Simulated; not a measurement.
# Bi2Te2Se (R-3m): band gap by G0W0 on r2SCAN

How far does one-shot GW move the r2SCAN gap of Bi2Te2Se (R-3m)?

Method: r2SCAN, then G0W0 on it, plane waves, PAW.

**What was measured.**

- Gap 285 meV: optical gap from Tauc-Lorentz fit to transmission; infrared transmission; 295 K; bulk crystal (cleaved flakes of floating-zone crystal, about 0.8-9 um thick) (“Optical properties of Bi2Te2Se at ambient and high pressure”, 2012, arxiv:1209.3593).

- Gap 300 meV: optical gap edge estimated from in-plane optical conductivity; infrared reflectance with Kramers-Kronig analysis; 295 K; bulk crystal (freshly cleaved floating-zone single crystal) (“Optical properties of Bi2Te2Se at ambient and high pressure”, 2012, arxiv:1209.3593).

- Gap 0.26 eV: direct optical gap at x=1, from extrapolated squared Kubelka-Munk function; diffuse reflectance FT-IR; 300 K; powder (finely ground melt-grown ingot, not fully ordered on the chalcogen sites) (“Two Band Model Interpretation of the p to n Transition in Ternary Tetradymite Topological Insulators”, 2015, arxiv:1506.05524).

### 1. Set-up

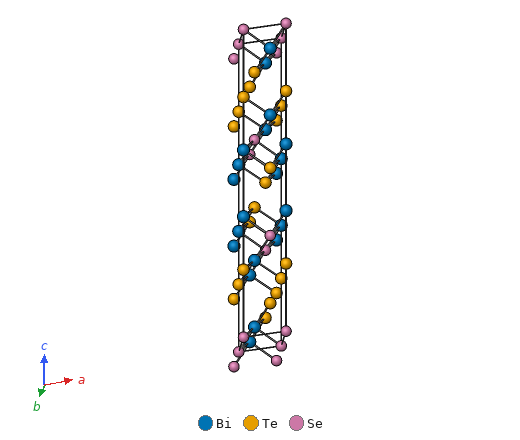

The starting structure, seen from a free direction (bismuth blue, tellurium orange, selenium pink). 1×2×1 cells are drawn. This picture shows the conventional cell, with its axes. Bonds to atoms that aren't drawn are left out. Some periodic images of atoms are drawn too.

The start is a cell given as: measured lattice (from a paper), with positions from the Materials Project. Spin-orbit coupling is left out unless a step names it. The default PAW set here is soft_2. Its files were made with PBE.

### 2. Relaxing the structure

The structure is relaxed first.

This step: DFT, r2SCAN, plane waves, PAW.

input.yaml reads:

```yaml
crystal:
  lattice:
    - [2.15335, 1.243237, 9.998467]
    - [-2.15335, 1.243237, 9.998467]
    - [0.0, -2.486474, 9.998467]
  atoms:
    - { symbol: Bi, position: [0.60827876, 0.60827876, 0.60827876] }
    - { symbol: Bi, position: [0.39172124, 0.39172124, 0.39172124] }
    - { symbol: Te, position: [0.21959513, 0.21959513, 0.21959513] }
    - { symbol: Te, position: [0.78040487, 0.78040487, 0.78040487] }
    - { symbol: Se, position: [0.0, 0.0, 0.0] }
kpoints:
  mp_grid: { grid: [6, 6, 6] }
hamiltonian:
  xc: r2scan
scf:
  occupations: { method: fermi_dirac, width: 0.02 }
relax:
  f_tol: 0.02
  max_steps: 60
output:
  write_density: true
  write_potential: true
  elf: true
  volumetric_format: npy
```

Launch:

```bash
dft run input.yaml --threads 3 --pin off --max-ram 92160MiB --backend cuda --events-out ev --progress --plain --runs-dir out --devices 1 --max-vram 13GiB  # rebuilt from the run's record
```

Numbers of over 12 decimals in the logs are rounded to 6 here.

Output:

```text
basis.fft_grid_basis auto: the FFT boxes are laid along the combinations [[1, -1, 0], [0, 1, 0], [0, -1, 1]] of the cell's own vectors, 4.307, 10.303 and 4.307 Å long. The dense box has 32×80×32 points. Along the cell's own vectors, as sized, it would have 80×80×80, 6.25 times as many. Of the 12 symmetry operations that the crystal satisfies within crystal.symmetry.tolerance (time reversal apart; of a slab, those tha [...]
GPUs: using 1 of 1 available (devices: 1).
Engine: dft, x86_64-unknown-linux-gnu
Pseudopotentials: kind: paw
Pseudopotential: Bi, paw, valence charge 15, recommended cutoff 500 eV (meta_gga), Bi.paw
Pseudopotential: Te, paw, valence charge 16, recommended cutoff 500 eV (meta_gga), Te.paw
Pseudopotential: Se, paw, valence charge 16, recommended cutoff 500 eV (meta_gga), Se.paw
Functional definition: r2SCAN
  parameter k0 = 0.174
  parameter k1 = 0.065
  parameter a1 = 4.9479
  exchange = r2scan_x(k0 = k0, k1 = k1, a1 = a1)
  correlation = r2scan_c
device memory: the entry about to start is reckoned to put 3.3 GiB on a device that reports 74.0 GiB free (of which the cap on the GPU budget leaves the run 13.0 GiB)
GPU FFT provider: cuFFT
GPU libraries: cuBLAS 13.8.2, cuFFT 12.4.0, cuSOLVER 12.3.4
Crystal: 5 atoms, lattice volume = 160.603 Å³
Basis set: ecut = 500 eV, 4087 PW (Γ), FFT grids on a1−a2, a2, −a2+a3, exchange–correlation on 128×320×128 points (64 copies of the dense FFT grid, shifted against one another)
Bands: 47, of which v1, the nominal top of the filled ones, is band 39 counted from 1 (38 counted from 0)
Symmetry: 12 space group operations
Space group: R-3m (ITA 166), of the structure as read, at distance tolerance 5.4e-5 Å
k-points: 32 of 216
Non-local potential: Bi, projectors of the file, l = 0: 2, l = 1: 2, l = 2: 2, l = 3: 2
Non-local potential: Te, projectors of the file, l = 0: 2, l = 1: 2, l = 2: 2, l = 3: 2
Non-local potential: Se, projectors of the file, l = 0: 2, l = 1: 2, l = 2: 3, l = 3: 1
PAW form: soft (Blöchl's): semilocal exchange-correlation on the pseudo side does not see the compensation charge
PAW frozen core: Bi, regenerated for the run's functional (the file was generated under x = pbe(κ = 0.804, μ = 0.219515), c = pbe(β = 0.066725))
PAW frozen core: Te, regenerated for the run's functional (the file was generated under x = pbe(κ = 0.804, μ = 0.219515), c = pbe(β = 0.066725))
PAW frozen core: Se, regenerated for the run's functional (the file was generated under x = pbe(κ = 0.804, μ = 0.219515), c = pbe(β = 0.066725))
PAW one-centre angular grid: Bi, 590 points (default); XC on 160 Gauss nodes
PAW one-centre angular grid: Te, 590 points (default); XC on 160 Gauss nodes
PAW one-centre angular grid: Se, 590 points (default); XC on 160 Gauss nodes
Initial density: superposition of atomic densities (neutral atoms: chi_scale 0, normalization atom), corrected by the library's trained network
Initial wavefunctions: pseudopotential atomic-orbital guess
GPU buffer pool allocated for 81920 grid points (all kernels)
GPU transforms: local potential: pruned to the plane-wave sphere, on 32×75×32; band sums: pruned to the plane-wave sphere, on 32×80×32
Functional: x = r2scan, c = r2scan; τ floored in thin density (d = 2e-4 eV/Å³)
SCF iter   1: F=—  HF=-44291.430582 eV  |F-HF|=—  |Δ(HF+E_count)|=         —  Δρ=3.84e-3  dr2=3.57e-2  dr2_τ=8.89e-3  ethr=1.77e-3  ⟨swp⟩=8.8  Hψ=6774  notcnv=0  defer=1
preconditioner: auto → Resta (q_TF=auto, 2.419 Å⁻¹)  ε∞=3.7  [insulator: Δε(μ)=0.385 eV  Ē_g=9.421 eV  σ=0.020 eV  W_gap=1.00  n_scr=42 (ndim 8)  ℏωp=15.5 eV  f_vac=0.036  D(μ)=0.00/eV (n_scr^D=0)  ε∞_Penn≈3.7]
SCF iter   2: F=—  HF=-44291.450675 eV  |F-HF|=—  |Δ(HF+E_count)|=   2.01e-2  Δρ=2.07e-3  dr2=9.45e-3  dr2_τ=2.34e-4  ethr=4.58e-5  ⟨swp⟩=3.0  Hψ=3378  notcnv=0  defer=56
SCF iter   3: F=—  HF=-44291.451568 eV  |F-HF|=—  |Δ(HF+E_count)|=   8.94e-4  Δρ=7.95e-4  dr2=2.61e-3  dr2_τ=5.70e-5  ethr=1.21e-5  ⟨swp⟩=2.2  Hψ=1894  notcnv=0  defer=56
SCF iter   4: F=—  HF=-44291.451579 eV  |F-HF|=—  |Δ(HF+E_count)|=   1.01e-5  Δρ=3.28e-4  dr2=2.05e-4  dr2_τ=4.58e-6  ethr=3.34e-6  ⟨swp⟩=2.3  Hψ=2096  notcnv=0  defer=56
SCF iter   5: F=—  HF=-44291.451632 eV  |F-HF|=—  |Δ(HF+E_count)|=   5.33e-5  Δρ=1.14e-4  dr2=2.04e-5  dr2_τ=3.25e-7  ethr=2.63e-7  ⟨swp⟩=2.0  Hψ=1843  notcnv=0  defer=56
SCF iter   6: F=-44291.451641 eV  HF=-44291.451641 eV  |F-HF|=4.17e-7  |Δ(HF+E_count)|=   9.06e-6  Δρ=2.55e-5  dr2=1.33e-6  dr2_τ=3.72e-8  ethr=1.28e-8  ⟨swp⟩=12.1  Hψ=15914  notcnv=0
SCF 1 converged in 6 iterations: F = -44291.451641 eV  dr2 = 1.33e-6
  greatest PAW one-centre occupation: 1.000 electrons in one spin orbital (limit 2), on the Se atom at site 4 (counted from 0), in its partial waves of l = 2
relax step   1: F+E_penalty+E_count = -44291.45164135 eV  Δ(F+E_penalty+E_count) = +0.000e0 eV  max|allowed force component| = 7.024e-1 eV/Å  Δτ_max = 0.0000 Å  (6 SCF iters, dr2 threshold 1.00e-5 eV, accepted)
[...]
relax step   2: F+E_penalty+E_count = -44291.51983298 eV  Δ(F+E_penalty+E_count) = -6.819e-2 eV  max|allowed force component| = 4.058e-1 eV/Å  Δτ_max = 0.1948 Å  (6 SCF iters, dr2 threshold 3.08e-5 eV, accepted)
[...]
relax step   3: F+E_penalty+E_count = -44291.53930787 eV  Δ(F+E_penalty+E_count) = -1.947e-2 eV  max|allowed force component| = 1.596e-1 eV/Å  Δτ_max = 0.0450 Å  (6 SCF iters, dr2 threshold 1.03e-5 eV, accepted)
[...]
relax step   4: F+E_penalty+E_count = -44291.54346953 eV  Δ(F+E_penalty+E_count) = -4.162e-3 eV  max|allowed force component| = 7.139e-3 eV/Å  Δτ_max = 0.0260 Å  (6 SCF iters, dr2 threshold 3.94e-6 eV, accepted)
[...]
relax step   5: F+E_penalty+E_count = -44291.54346977 eV  Δ(F+E_penalty+E_count) = -2.378e-7 eV  max|allowed force component| = 7.181e-3 eV/Å  Δτ_max = 0.0000 Å  (3 SCF iters, accepted)
device memory: the entry about to start is reckoned to put 3.7 GiB (of the 3.9 GiB reckoned in all, the device holds 0.1 GiB already) on a device that reports 75.2 GiB free (of which the cap on the GPU budget leaves the run 12.9 GiB)
NSCF: frozen V_eff on 32 k-points
the band table was solved once a step of the walk had ended and its energy, with any forces and stress, was formed, with the checks that follow a solve (6897 applications of the Hamiltonian). They found nothing against the state; the energy, forces and stress were not computed again (output.eigenvalues in the input reference)
device memory: the entry about to start is reckoned to put 3.2 GiB (of the 3.3 GiB reckoned in all, the device holds 0.1 GiB already) on a device that reports 75.0 GiB free (of which the cap on the GPU budget leaves the run 12.9 GiB)
GPU FFT provider: cuFFT
GPU libraries: cuBLAS 13.8.2, cuFFT 12.4.0, cuSOLVER 12.3.4
GPU buffer pool allocated for 81920 grid points (all kernels)
GPU transforms: local potential: pruned to the plane-wave sphere, on 32×75×32; band sums: pruned to the plane-wave sphere, on 32×80×32
iter 1 solved again at ethr=8.33e-11 eV; its pass at ethr=3.10e-3 eV (dr2=6.50e-8 eV) is discarded
SCF iter   1: F=—  HF=-44291.543470 eV  |F-HF|=—  |Δ(HF+E_count)|=         —  Δρ=5.32e-6  dr2=6.42e-8  dr2_τ=1.42e-9  ethr=8.33e-11  ⟨swp⟩=2.0  Hψ=4518  notcnv=0
preconditioner: auto → Resta (q_TF=auto, 2.419 Å⁻¹)  ε∞=3.8  [insulator: Δε(μ)=0.350 eV  Ē_g=9.236 eV  σ=0.020 eV  W_gap=1.00  n_scr=42 (ndim 8)  ℏωp=15.5 eV  f_vac=0.023  D(μ)=0.00/eV (n_scr^D=0)  ε∞_Penn≈3.8]
SCF iter   2: F=-44291.543470 eV  HF=-44291.543470 eV  |F-HF|=1.12e-8  |Δ(HF+E_count)|=   1.83e-8  Δρ=3.56e-6  dr2=2.33e-8  dr2_τ=4.88e-10  ethr=8.23e-11  ⟨swp⟩=11.8  Hψ=12539  notcnv=0
SCF 6 converged in 2 iterations: F = -44291.543470 eV  dr2 = 2.33e-8
device memory: the entry about to start is reckoned to put 3.7 GiB (of the 3.9 GiB reckoned in all, the device holds 0.1 GiB already) on a device that reports 73.0 GiB free (of which the cap on the GPU budget leaves the run 12.9 GiB)
NSCF: frozen V_eff on 32 k-points
the band table was solved once a step of the walk had ended and its energy, with any forces and stress, was formed, with the checks that follow a solve (6176 applications of the Hamiltonian). They found nothing against the state; the energy, forces and stress were not computed again (output.eigenvalues in the input reference)
SCF converged after 2 iterations
Free energy (F): -44291.543470 eV
Harris-Foulkes:  -44291.543470 eV  (|F-HF|=1.12e-8)
Internal energy: -44291.543469 eV  (E = F + TS)
E sigma→0 (E₀):  -44291.543470 eV
Entropy (-TS):   -0.000001 eV (-0.000 meV/atom)
Fermi energy:    9.230127 eV
--- Per-component energies (eV) ---
  E_band       = -1168.769148
  E_kinetic    = 1080.165855
  E_local      = -8332.320631  (includes V_loc(G=0)·N_el)
  E_nonlocal   = -90.342394
  E_hartree    = 3971.705079
  E_xc         = -611.825125
  E_vxc        = -643.470659  (∫ρ·V_xc dr)
  E_paw        = -32674.162583  (= ΣΔE_a)
  E_vpaw       = -1166.451043  (= ΣTr[D̂ρ^β])
  E_aug_tail   = -0.000834  (compensation charges beyond the density's cutoff)
  E_vtau       = 40.242826  (kinetic-family band-sum trace: ∫τ·v_τ [+ j·A + Jᵃ·Aᵃ] dr)
  E_ewald      = -7635.318872
  E_core_change = 0.556035  (= ΣΔE_core)
  E_smearing   = -0.000001  (= −TS)
  E_closure    = 0.000000  (closes the sum)
  Σ components = -44291.543470   (vs F -44291.543470, Δ=0.00e0)
--- Forces (eV/Å), atoms counted from 1 ---
  atom   1  Bi     0.00000000    -0.00000000     0.00571482
  atom   2  Bi    -0.00000000     0.00000000    -0.00571482
  atom   3  Te     0.00000000    -0.00000000     0.00722608
  atom   4  Te    -0.00000000     0.00000000    -0.00722608
  atom   5  Se     0.00000000     0.00000000     0.00000000
  max |Σ_I F_I| component: 4.63e-18 eV/Å
--- Band table (eV; the first three rows and the last of 32) ---
  k-point 0: bands = [... 35 lower, 7.4533, 7.9935, 7.9935, 9.0551, 9.4052, 10.0915, 10.0915, 11.2277, ... 4 higher]
  k-point 1: bands = [... 35 lower, 7.6809, 7.7440, 7.9785, 8.2653, 10.3911, 10.8683, 10.9481, 11.3954, ... 4 higher]
  k-point 2: bands = [... 35 lower, 6.5019, 7.5992, 7.8448, 8.3698, 10.1739, 10.8601, 11.4034, 12.0781, ... 4 higher]
  k-point 31: bands = [... 35 lower, 7.6543, 7.7311, 7.7311, 8.4634, 9.9458, 10.4375, 10.4375, 11.0931, ... 4 higher]
--- Relaxed structure (5 steps of the walk, 5 accepted, 0 SCFs on fresh bases) ---
  F+E_penalty+E_count = -44291.54346977 eV   max|allowed force component| = 7.181e-3 eV/Å
  atoms:
    - { symbol: Bi, position: [0.605832, 0.605832, 0.605832] }
    - { symbol: Bi, position: [0.394168, 0.394168, 0.394168] }
    - { symbol: Te, position: [0.214408, 0.214408, 0.214408] }
    - { symbol: Te, position: [0.785592, 0.785592, 0.785592] }
    - { symbol: Se, position: [1.850655413183441e-19, 1.8506554131834347e-19, 1.8506554131834315e-19] }
```

Run time: 18 s. Hardware: 1 × NVIDIA H100 80GB HBM3 (shared by 6 runs) with 3 threads of AMD EPYC 7R13 (Zen 3), shared host; peak memory 1.3 GiB; 21 s of CPU time.

The steps of the relaxation:

```tsv
step	energy less that of the first step (eV)	largest force component (eV/Å)
1	0.0000	0.7024
2	-0.0682	0.4058
3	-0.0877	0.1596
4	-0.0918	0.0071
5	-0.0918	0.0072
```

Forces are held to the 12 operations that the run works with; a distortion that breaks them can't arise in this run.

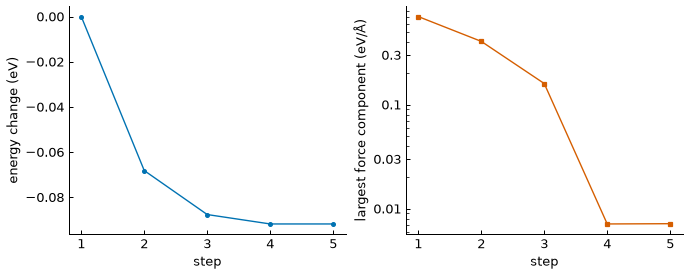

Energy and largest force along the relaxation.

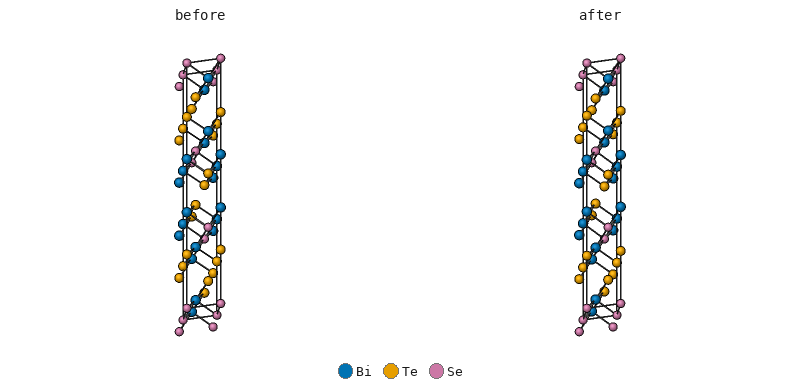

Before and after, at one scale. Bonds to atoms that aren't drawn are left out.

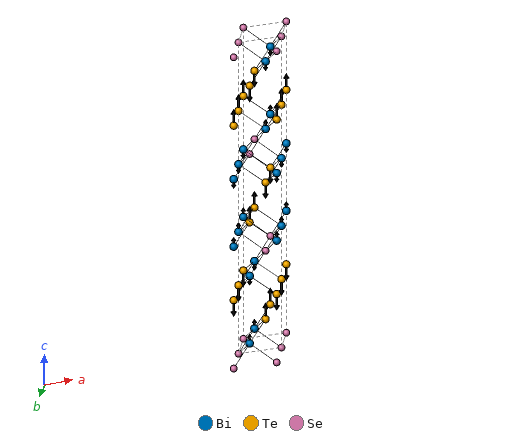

Displacements in the relaxation, exaggerated; the longest in the cell stands for 0.16 Å. Bonds to atoms that aren't drawn are left out. 1×2×1 conventional cells are drawn. Some periodic images of atoms are drawn too.

The atoms that moved most (Å):

```tsv
atom	dx	dy	dz	length
Te4	0.000	0.000	0.156	0.156
Te3	0.000	0.000	-0.156	0.156
Bi2	0.000	0.000	0.073	0.073
Bi1	0.000	0.000	-0.073	0.073
```

Final coordinates:

```xyz
5
Lattice="2.1533 1.2432 9.9985 -2.1533 1.2432 9.9985 0.0000 -2.4865 9.9985" Properties=species:S:1:pos:R:3 pbc="T T T"
Bi    0.0000    0.0000   18.1722
Bi    0.0000    0.0000   11.8232
Te    0.0000    0.0000    6.4312
Te    0.0000    0.0000   23.5642
Se    0.0000    0.0000    0.0000
```

### 3. Bands along the symmetry lines

Levels along a band path and on the mesh show where this functional puts the band edges.

input.yaml reads:

```yaml
crystal:
  lattice:
    - [2.15335, 1.243237, 9.998467]
    - [-2.15335, 1.243237, 9.998467]
    - [0.0, -2.486474, 9.998467]
  atoms:
    - { symbol: Bi, position: [0.6058320132, 0.6058320132, 0.6058320132] }
    - { symbol: Bi, position: [0.3941679868, 0.3941679868, 0.3941679868] }
    - { symbol: Te, position: [0.2144078156, 0.2144078156, 0.2144078156] }
    - { symbol: Te, position: [0.7855921844, 0.7855921844, 0.7855921844] }
    - { symbol: Se, position: [0.0, 0.0, 0.0] }
kpoints:
  mp_grid: { grid: [6, 6, 6] }
  band_path:
    path:
      - [[0.0, 0.0, 0.0], [0.5, 0.5, 0.5], [0.82302594, 0.17697406, 0.5]]
      - [[0.50000002, -0.1769741, 0.17697408], [0.50000001, -2.0e-08, 2.0e-08], [0.0, 0.0, 0.0], [0.33848706, -0.33848706, 0.0]]
      - [[0.66151298, -2.0e-08, 0.33848704], [0.50000002, -1.0e-08, 0.49999998], [0.0, 0.0, 0.0]]
    npoints: 10
hamiltonian:
  xc: r2scan
scf:
  occupations: { method: fermi_dirac, width: 0.02 }
  n_extra_bands: 5
output:
  eigenvalues: true
  forces: true
  stress: true
  write_density: true
  write_potential: true
  elf: true
  volumetric_format: npy
```

Output:

```text
[...]
GPUs: using 1 of 1 available (devices: 1).
[...]
GPU FFT provider: cuFFT
GPU libraries: cuBLAS 13.8.2, cuFFT 12.4.0, cuSOLVER 12.3.4
Crystal: 5 atoms, lattice volume = 160.603 Å³
Basis set: ecut = 500 eV, 4087 PW (Γ), FFT grids on a1−a2, a2, −a2+a3, exchange–correlation on 128×320×128 points (64 copies of the dense FFT grid, shifted against one another)
Bands: 44, of which v1, the nominal top of the filled ones, is band 39 counted from 1 (38 counted from 0)
Symmetry: 12 space group operations
[...]
k-points: 32 of 216
[...]
GPU buffer pool allocated for 81920 grid points (all kernels)
[...]
SCF iter   1: F=—  HF=-44291.529377 eV  |F-HF|=—  |Δ(HF+E_count)|=         —  Δρ=3.89e-3  dr2=3.84e-2  dr2_τ=8.22e-3  ethr=1.77e-3  ⟨swp⟩=8.1  Hψ=5988  notcnv=0
[...]
SCF iter   8: F=-44291.543470 eV  HF=-44291.543470 eV  |F-HF|=1.68e-9  |Δ(HF+E_count)|=   1.08e-9  Δρ=1.81e-6  dr2=4.65e-9  dr2_τ=5.81e-11  ethr=1.28e-10  ⟨swp⟩=11.1  Hψ=11768  notcnv=0
SCF 1 converged in 8 iterations: F = -44291.543470 eV  dr2 = 4.65e-9
[...]
NSCF: frozen V_eff on 73 k-points
SCF converged after 8 iterations
Free energy (F): -44291.543470 eV
[...]
Internal energy: -44291.543469 eV  (E = F + TS)
E sigma→0 (E₀):  -44291.543470 eV
Entropy (-TS):   -0.000001 eV (-0.000 meV/atom)
Fermi energy:    9.230114 eV
[...]
--- Forces (eV/Å), atoms counted from 1 ---
  atom   1  Bi     0.00000000    -0.00000000     0.00587531
  atom   2  Bi    -0.00000000     0.00000000    -0.00587531
  atom   3  Te     0.00000000    -0.00000000     0.00725505
  atom   4  Te    -0.00000000     0.00000000    -0.00725505
  atom   5  Se    -0.00000000     0.00000000    -0.00000000
  max |Σ_I F_I| component: 4.63e-18 eV/Å
--- Stress (GPa, compression-positive) ---
        1.467245       0.000000      -0.000000
        0.000000       1.467245       0.000000
       -0.000000       0.000000       1.977984
  P = ⅓ Tr σ = 1.6375 GPa (16.375 kbar)
--- Band table (eV; the first three rows and the last of 32) ---
  k-point 0: bands = [... 35 lower, 7.4533, 7.9935, 7.9935, 9.0551, 9.4052, 10.0915, 10.0915, 11.2276, ... 1 higher]
  k-point 1: bands = [... 35 lower, 7.6809, 7.7440, 7.9785, 8.2653, 10.3911, 10.8683, 10.9481, 11.3954, ... 1 higher]
  k-point 2: bands = [... 35 lower, 6.5019, 7.5992, 7.8448, 8.3698, 10.1739, 10.8601, 11.4034, 12.0781, ... 1 higher]
  k-point 31: bands = [... 35 lower, 7.6543, 7.7311, 7.7311, 8.4634, 9.9458, 10.4376, 10.4376, 11.0931, ... 1 higher]
```

The job ended after 16 s (1 × NVIDIA H100 80GB HBM3 (shared by 6 runs) with 3 threads; peak memory 1.3 GiB; 19 s of CPU time).

Reading the cycles: dr2 is the Hartree energy of the density residual (eV), the measure of convergence; HF is the Harris–Foulkes estimate of the energy, which meets the free energy F at convergence.

This step gave:

```yaml
pressure: 1.637 GPa
filled_bands: 39
gap: 0.3501 eV
valence_top_at: Γ
conduction_bottom_at: Γ
least_direct_gap: 0.3501 eV
```

Over mesh and path the gap is 0.350 eV, direct, at k = Γ.

The electronic bands at the labelled points (eV, zero at the top of the highest nominally filled band):

```tsv
point	band 36	band 37	band 38	band 39	band 40	band 41	band 42	band 43
Γ	-1.60	-1.06	-1.06	0.00	0.35	1.04	1.04	2.17
T	-1.40	-1.32	-1.32	-0.59	0.89	1.38	1.38	2.04
H2	-2.66	-1.98	-1.12	-0.81	1.57	2.13	3.05	3.46
jump to H0	-2.66	-1.98	-1.12	-0.81	1.57	2.13	3.05	3.46
L	-2.85	-2.29	-1.22	-0.64	0.94	1.64	3.09	3.23
Γ	-1.60	-1.06	-1.06	0.00	0.35	1.04	1.04	2.17
S0	-3.01	-1.79	-1.33	-0.78	1.56	2.49	2.62	3.86
jump to S2	-3.01	-1.79	-1.33	-0.78	1.56	2.49	2.62	3.86
F	-1.99	-1.96	-1.71	-1.07	1.47	1.80	2.44	3.00
Γ	-1.60	-1.06	-1.06	0.00	0.35	1.04	1.04	2.17
```

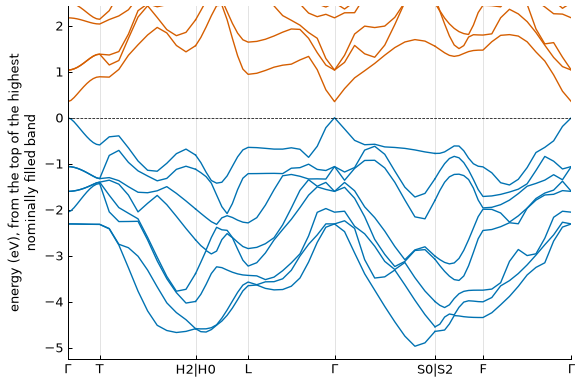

Electronic bands along the path; lines of filled and empty bands in two colours.

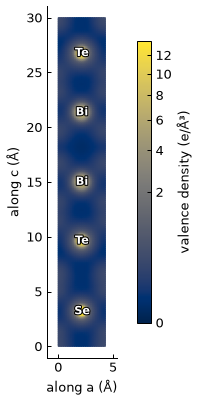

Valence density in the ac plane of the conventional cell at fractional y = 0.000, with atoms of Bi and Te and Se within 0.2 Å of it. It is the smooth field of the valence electrons, not physical close to the nuclei. The map starts off the cell's origin, so that atoms lie inside it. The colour scale is stretched toward low values.

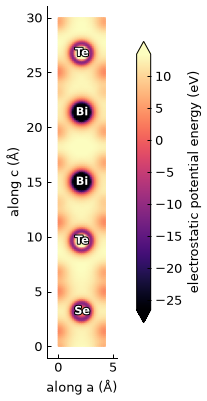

Electrostatic potential energy in the ac plane of the conventional cell at fractional y = 0.000, with atoms of Bi and Te and Se within 0.2 Å of it. With pseudopotentials it is smooth inside the atoms' cores, unlike the true potential. The map starts off the cell's origin, so that atoms lie inside it.

[end of part 1 of 2]

[Paths, hosts, dates, memory and timing lines, banners, echoed tables and standing remarks are left out of the program output.]

[Logs are printed without paths, hosts, clocks, repeated set-up lines and the standing remarks that a program may print on its own settings, such as how far it seeks lower states.]

[Runs of the session that timed out or met a known fault of the program may be left out.]

[Cells called generated may have been cut or substituted from an entry of the Crystallography Open Database or the Materials Project.]

[Hosts, paths, dates, database ids (printed as entryN), source tags and the programs' standing remarks are cut or masked in the printed files.]

[Where an RPA ε∞ is given, it is that of the G0W0 mesh and is not shown converged in it. Names of k-points follow the symmetry that the program found, which can be lower than the space group named. Band edges on a path are those of the sampled points; other points can move an edge, and change direct to indirect where valleys lie close.]

[Hybrid gaps are those of their k-mesh and are not shown converged in it.]
